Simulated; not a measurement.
# Run report: YVO₄, single-point calculation

- system: YVO₄ (12 atoms in the cell)
- method: DFT PBEsol+U, scalar-relativistic, plane waves, PAW, Ueff = 3.25 eV on V d, no spin polarisation

The structure derives from a Materials Project entry. Figures and captions count atoms from 1; the log counts them from 0 in places.

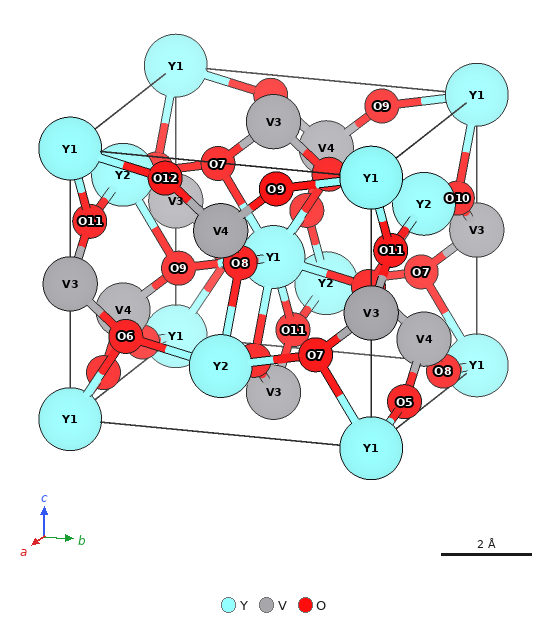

**Figure 1.** The structure as given in the input (ball-and-stick view of the cell 2 times as large as that of the calculation, set on its symmetry axes, seen slightly off an axis; atoms are numbered from 1 in the order of the input). An atom can appear more than once, as a periodic image.

## Input
```yaml
crystal:
  lattice:
    - [-3.5673489707, 3.5673489707, 3.1483479469]
    - [3.5673489707, -3.5673489707, 3.1483479469]
    - [3.5673489707, 3.5673489707, -3.1483479469]
  atoms:
    - { symbol: "Y", position: [0.0, 0.0, 0.0] }
    - { symbol: "Y", position: [0.75, 0.25, 0.5] }
    - { symbol: V, position: [0.5, 0.5, 0.0] }
    - { symbol: V, position: [0.25, 0.75, 0.5] }
    - { symbol: O, position: [0.07545448, 0.76006062, 0.68460614] }
    - { symbol: O, position: [0.51006062, 0.32545448, 0.18460614] }
    - { symbol: O, position: [0.14084834, 0.32545448, 0.81539386] }
    - { symbol: O, position: [0.07545448, 0.39084834, 0.31539386] }
    - { symbol: O, position: [0.60915166, 0.92454552, 0.68460614] }
    - { symbol: O, position: [0.67454552, 0.85915166, 0.18460614] }
    - { symbol: O, position: [0.67454552, 0.48993938, 0.81539386] }
    - { symbol: O, position: [0.23993938, 0.92454552, 0.31539386] }
basis:
  ecutwfc: 420
kpoints:
  mp_grid: { grid: [4, 4, 4] }
hamiltonian:
  xc: pbesol
  hubbard: { sites: [{ species: V, l: d, u_eff: 3.25 }] }
scf:
  occupations: { method: gaussian, width: 0.1 }
output:
  forces: true
  stress: true
  eigenvalues: true
```

Launched with:
```bash
dft run input.yaml --threads 8 --pin off --max-ram 16384MiB --backend cpu --events-out ev --progress --plain --runs-dir out
```

## What the program printed
```
Y: projections on atomic orbitals take those of the free atom [Ar 3d10] 4s2 4p6 4d1 5s2, of charge +0.00 (hamiltonian.pseudopotentials.projection_atoms); the dataset's partial waves leave at most 3.7e-6 of an orbital's norm unspanned inside its sphere
V: projections on atomic orbitals take those of the free atom [Ne] 3s2 3p6 3d3 4s2, of charge +0.00 (hamiltonian.pseudopotentials.projection_atoms); the dataset's partial waves leave at most 5.8e-7 of an orbital's norm unspanned inside its sphere
O: projections on atomic orbitals take those of the free atom [He] 2s2 2p4, of charge +0.00 (hamiltonian.pseudopotentials.projection_atoms); the dataset's partial waves leave at most 1.9e-8 of an orbital's norm unspanned inside its sphere
Engine: dft, aarch64-unknown-linux-gnu
Pseudopotentials: kind: paw
Pseudopotential: Y, paw, valence charge 11, recommended cutoff 420 eV (normal), Y.paw
Pseudopotential: V, paw, valence charge 13, recommended cutoff 420 eV (normal), V.paw
Pseudopotential: O, paw, valence charge 6, recommended cutoff 420 eV (normal), O.paw
Functional definition: PBEsol
  exchange = pbesol_x
  correlation = pbesol_c
Crystal: 12 atoms, lattice volume = 160.263 Å³
Basis set: ecut = 420 eV, 3111 PW (Γ), exchange–correlation on 80×80×80 points (8 copies of the dense FFT grid, shifted against one another)
Bands: 60, of which v1, the nominal top of the filled ones, is band 48 counted from 1 (47 counted from 0)
Symmetry: 16 space group operations
Space group: I41/amd (ITA 141), of the structure as read, at distance tolerance 5.4e-5 Å
k-points: 13 of 64
Non-local potential: Y, projectors of the file, l = 0: 3, l = 1: 2, l = 2: 2, l = 3: 1
Non-local potential: V, projectors of the file, l = 0: 3, l = 1: 2, l = 2: 3, l = 3: 1
Non-local potential: O, projectors of the file, l = 0: 2, l = 1: 2, l = 2: 1
PAW form: soft (Blöchl's): semilocal exchange-correlation on the pseudo side does not see the compensation charge
PAW frozen core: Y, regenerated for the run's functional, and the local potential with it (the file was generated under x = pbe(κ = 0.804, μ = 0.2195149727645171), c = pbe(β = 0.06672455060314922))
PAW frozen core: V, regenerated for the run's functional, and the local potential with it (the file was generated under x = pbe(κ = 0.804, μ = 0.2195149727645171), c = pbe(β = 0.06672455060314922))
PAW frozen core: O, regenerated for the run's functional, and the local potential with it (the file was generated under x = pbe(κ = 0.804, μ = 0.2195149727645171), c = pbe(β = 0.06672455060314922))
PAW one-centre angular grid: Y, 590 points (default); XC on 64 Gauss nodes
PAW one-centre angular grid: V, 590 points (default); XC on 64 Gauss nodes
PAW one-centre angular grid: O, 110 points (default); XC on 64 Gauss nodes
Initial density: superposition of atomic densities (chi_scale 0.1, normalization cell, long waves of neutral atoms under a Hubbard term (reshape's long-wave potential 0.00 eV rms, cloud 2.56 Å wide))
Initial wavefunctions: pseudopotential atomic-orbital guess
Functional: x = pbesol(κ = 0.804, μ = 0.12345679012345678), c = pbesol(β = 0.046)
SCF iter   1: F=—  HF=-17858.023020 eV  |F-HF|=—  |Δ(HF+E_count)|=         —  Δρ=5.17e-2  dr2=4.46e0  ethr=3.10e-3  ⟨swp⟩=4.5  Hψ=2617  notcnv=0
preconditioner: auto → Resta (q_TF=auto, 2.505 Å⁻¹)  ε∞=4.9  [insulator: Δε(μ)=2.909 eV  Ē_g=12.953 eV  σ=0.100 eV  W_gap=1.00  n_scr=46 (ndim 8)  ℏωp=25.6 eV  f_vac=0.000  D(μ)=0.00/eV (n_scr^D=0)  ε∞_Penn≈4.9]
SCF iter   2: F=—  HF=-17857.318931 eV  |F-HF|=—  |Δ(HF+E_count)|=   7.04e-1  Δρ=3.39e-2  dr2=1.98e0  ethr=3.10e-3  ⟨swp⟩=2.6  Hψ=1404  notcnv=0  defer=100
SCF iter   3: F=—  HF=-17857.232022 eV  |F-HF|=—  |Δ(HF+E_count)|=   8.69e-2  Δρ=3.32e-2  dr2=2.20e0  ethr=2.06e-3  ⟨swp⟩=2.5  Hψ=1052  notcnv=0  defer=100
SCF iter   4: F=—  HF=-17856.939780 eV  |F-HF|=—  |Δ(HF+E_count)|=   2.92e-1  Δρ=5.60e-3  dr2=5.99e-2  ethr=2.06e-3  ⟨swp⟩=3.0  Hψ=1262  notcnv=0  defer=100
SCF iter   5: F=—  HF=-17856.954252 eV  |F-HF|=—  |Δ(HF+E_count)|=   1.45e-2  Δρ=2.69e-3  dr2=1.13e-2  ethr=6.24e-5  ⟨swp⟩=2.0  Hψ=993  notcnv=0  defer=100
SCF iter   6: F=—  HF=-17856.955921 eV  |F-HF|=—  |Δ(HF+E_count)|=   1.67e-3  Δρ=7.81e-4  dr2=1.25e-3  ethr=1.17e-5  ⟨swp⟩=2.0  Hψ=961  notcnv=0  defer=100
SCF iter   7: F=—  HF=-17856.956438 eV  |F-HF|=—  |Δ(HF+E_count)|=   5.18e-4  Δρ=4.09e-4  dr2=3.31e-4  ethr=1.30e-6  ⟨swp⟩=2.0  Hψ=967  notcnv=0  defer=100
SCF iter   8: F=—  HF=-17856.956420 eV  |F-HF|=—  |Δ(HF+E_count)|=   1.80e-5  Δρ=6.25e-5  dr2=6.26e-6  ethr=3.45e-7  ⟨swp⟩=2.0  Hψ=850  notcnv=0  defer=100
SCF iter   9: F=—  HF=-17856.956400 eV  |F-HF|=—  |Δ(HF+E_count)|=   2.07e-5  Δρ=1.10e-5  dr2=2.31e-7  ethr=6.52e-9  ⟨swp⟩=2.7  Hψ=1422  notcnv=0  defer=100
SCF iter  10: F=—  HF=-17856.956400 eV  |F-HF|=—  |Δ(HF+E_count)|=   1.68e-7  Δρ=8.00e-6  dr2=1.23e-7  ethr=1.04e-10  ⟨swp⟩=12.0  Hψ=3455  notcnv=0
SCF iter  11: F=-17856.956400 eV  HF=-17856.956400 eV  |F-HF|=3.35e-9  |Δ(HF+E_count)|=   4.56e-9  Δρ=2.10e-6  dr2=8.35e-9  ethr=1.04e-10  ⟨swp⟩=3.1  Hψ=2026  notcnv=0
SCF 1 converged in 11 iterations: F = -17856.956400 eV  dr2 = 8.35e-9
  greatest PAW one-centre occupation: 1.000 electrons in one spin orbital (limit 2), on the V atom at site 3 (counted from 0), in its partial waves of l = 0
```

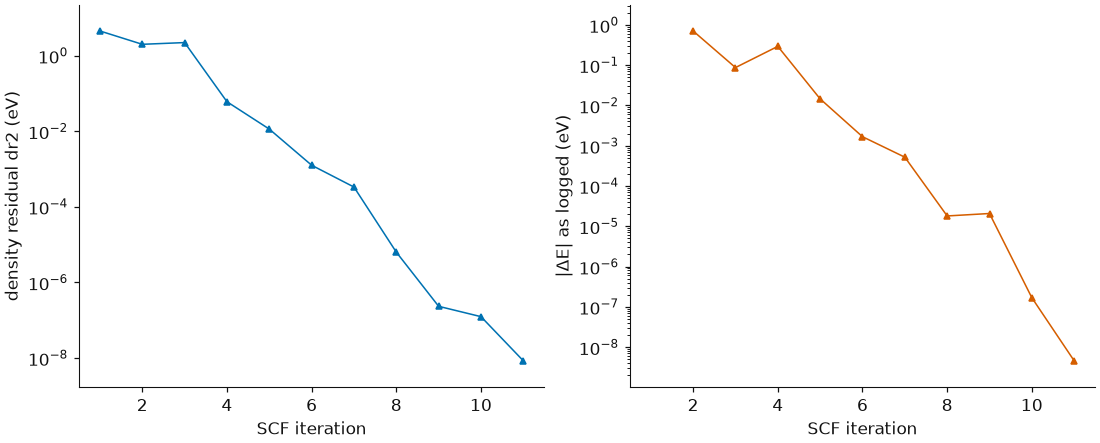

**Figure 2.** Convergence of the self-consistent field: density residual dr2 and size of the energy change against the SCF iteration. The residual falls almost steadily, with no more than small rises.

```
SCF converged after 11 iterations
Free energy (F): -17856.956400 eV
Harris-Foulkes:  -17856.956400 eV  (|F-HF|=3.35e-9)
Internal energy: -17856.956400 eV  (E = F + TS)
E sigma→0 (E₀):  -17856.956400 eV
Fermi energy:    7.660376 eV
--- Per-component energies (eV) ---
  E_band       = -867.098818
  E_kinetic    = 2676.849074
  E_local      = -7288.218248  (includes V_loc(G=0)·N_el)
  E_nonlocal   = 387.041385
  E_hartree    = 2802.480841
  E_xc         = -1185.809593
  E_vxc        = -1474.466362  (∫ρ·V_xc dr)
  E_hubbard    = 7.117561  (on-site DFT+U / exact-exchange correction)
  E_vhub       = 3.615161  (the Hubbard potential's part of the band-sum identity)
  E_paw        = -8930.296929  (= ΣΔE_a)
  E_vpaw       = -776.905621  (= ΣTr[D̂ρ^β])
  E_aug_tail   = 0.020180  (compensation charges beyond the density's cutoff)
  E_ewald      = -6327.019878
  E_core_change = 0.879207  (= ΣΔE_core)
  E_smearing   = -0.000000  (= −TS)
  E_closure    = 0.000000  (closes the sum)
  Σ components = -17856.956400   (vs F -17856.956400, Δ=0.00e0)
--- Forces (eV/Å), atoms counted from 1 ---
  atom   1  Y     -0.00000000    -0.00000000     0.00000000
  atom   2  Y      0.00000000    -0.00000000    -0.00000000
  atom   3  V      0.00000000    -0.00000000     0.00000000
  atom   4  V     -0.00000000    -0.00000000    -0.00000000
  atom   5  O     -0.10102263     0.00000000     0.03568207
  atom   6  O     -0.00000000    -0.10102263     0.03568207
  atom   7  O      0.00000000     0.10102263     0.03568207
  atom   8  O      0.10102263     0.00000000     0.03568207
  atom   9  O     -0.00000000    -0.10102263    -0.03568207
  atom  10  O     -0.10102263     0.00000000    -0.03568207
  atom  11  O      0.10102263     0.00000000    -0.03568207
  atom  12  O      0.00000000     0.10102263    -0.03568207
  max |Σ_I F_I| component: 1.65e-17 eV/Å
--- Stress (GPa, compression-positive) ---
       -2.034174       0.000000       0.000000
        0.000000      -2.034174       0.000000
        0.000000      -0.000000      -3.007164
  P = ⅓ Tr σ = -2.3585 GPa (-23.585 kbar)
--- Band table (eV; the first three rows and the last of 13) ---
  k-point 0: bands = ["-57.6990", "-57.6985", "-33.4212", "-33.3964", "-31.8602", "-31.8601", "-31.6889", "-31.6889", "-31.6840", "-31.6840", "-13.9370", "-13.9370", "-13.7852", "-13.6461", "-13.5226", "-13.5226", "-10.5504", "-9.8806", "-9.5092", "-9.4786", "-9.4786", "-9.1909", "-9.1340", "-9.1340", "2.0717", "2.3951", "2.6314", "2.6961", "2.9092", "2.9092", "3.3101", "3.3101", "3.3348", "3.6008", "3.6008", "3.6324", "3.8196", "4.3422", "4.5028", "4.6181", "4.9091", "4.9091", "5.7367", "5.7632", "5.7632", "5.7734", "5.7734", "6.1738", "9.1469", "9.8801", "10.1024", "10.1130", "10.3549", "11.4297", "11.5090", "11.5090", "11.9781", "11.9781", "12.3593", "13.2958"]
  k-point 1: bands = ["-57.6989", "-57.6986", "-33.4175", "-33.4000", "-31.8602", "-31.8601", "-31.6881", "-31.6881", "-31.6847", "-31.6847", "-13.9535", "-13.8921", "-13.7650", "-13.6852", "-13.6053", "-13.4800", "-10.3319", "-9.8386", "-9.6495", "-9.5414", "-9.4007", "-9.3236", "-9.2434", "-9.0207", "2.2053", "2.4538", "2.6253", "2.6329", "2.8285", "3.0637", "3.1736", "3.1937", "3.2483", "3.4777", "3.6757", "4.0066", "4.0952", "4.3614", "4.4808", "4.8346", "4.9070", "5.0472", "5.4604", "5.5109", "5.5886", "5.6492", "5.7916", "6.0420", "9.3926", "9.8859", "9.9987", "10.1828", "10.4562", "11.2321", "11.2555", "11.3784", "11.4679", "11.7349", "12.9700", "13.3257"]
  k-point 2: bands = ["-57.6987", "-57.6987", "-33.4087", "-33.4087", "-31.8602", "-31.8602", "-31.6864", "-31.6864", "-31.6863", "-31.6863", "-13.9018", "-13.9018", "-13.7664", "-13.7664", "-13.5368", "-13.5368", "-9.8658", "-9.8658", "-9.6490", "-9.6490", "-9.6054", "-9.6054", "-9.0524", "-9.0524", "2.5179", "2.5179", "2.6075", "2.6075", "2.6779", "2.6779", "3.1421", "3.1421", "3.6389", "3.6389", "3.8786", "3.8786", "4.2543", "4.2543", "4.7305", "4.7305", "5.1672", "5.1672", "5.3069", "5.3069", "5.3943", "5.3943", "5.8081", "5.8081", "9.8479", "9.8479", "9.9977", "9.9977", "10.8189", "10.8189", "11.0165", "11.0165", "11.3627", "11.3627", "13.3769", "13.3769"]
  k-point 12: bands = ["-57.6987", "-57.6987", "-33.4084", "-33.4084", "-31.8600", "-31.8600", "-31.6896", "-31.6896", "-31.6834", "-31.6834", "-13.9599", "-13.9599", "-13.7222", "-13.7222", "-13.5044", "-13.5044", "-10.2063", "-10.2063", "-9.4390", "-9.4390", "-9.3561", "-9.3561", "-9.1734", "-9.1734", "2.3716", "2.3716", "2.6861", "2.6861", "2.7202", "2.7202", "3.6221", "3.6221", "3.6440", "3.6440", "4.0007", "4.0007", "4.0792", "4.0792", "4.2772", "4.2772", "5.1005", "5.1005", "5.2642", "5.2642", "5.3463", "5.3463", "5.6083", "5.6083", "9.9175", "9.9175", "10.1566", "10.1566", "10.8844", "10.8844", "11.3106", "11.3106", "11.9706", "11.9706", "13.2267", "13.2267"]
Occupation matrices written to [file]
```

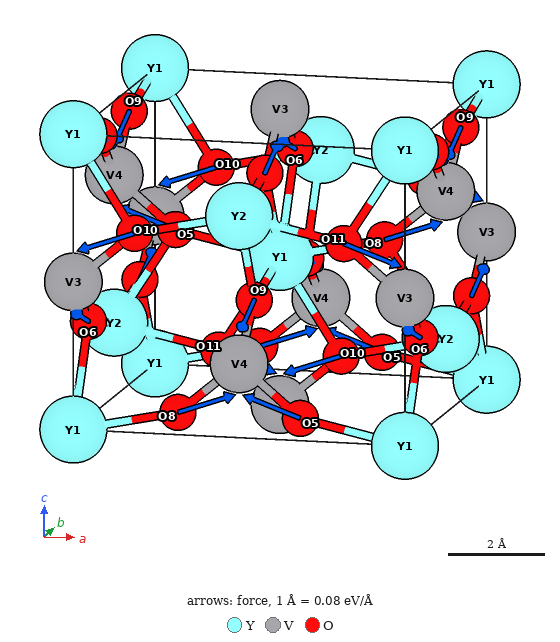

**Figure 3.** Forces on the atoms as blue arrows (ball-and-stick view of the cell 2 times as large as that of the calculation, set on its symmetry axes, seen slightly off an axis; atoms are numbered from 1 in the order of the input). The largest act on all 8 O atoms (0.11 eV/Å). The geometry is not a stationary point of this energy.

## Summary

```csv
quantity,value
outcome,converged
space group (tolerance 0.01 Å),I4₁/amd (141)
electrons treated,96
free energy,−17856.9564 eV
Fermi energy,7.660 eV
gap on the k-point mesh,2.97 eV
pressure,−2.36 GPa
largest force (length of the vector),0.107 eV/Å
hardware,"8 threads of Arm Neoverse V2, 112 GiB of memory available, shared host"
wall time,2.1 s (CPU time 13 s)
peak memory,0.82 GiB
```
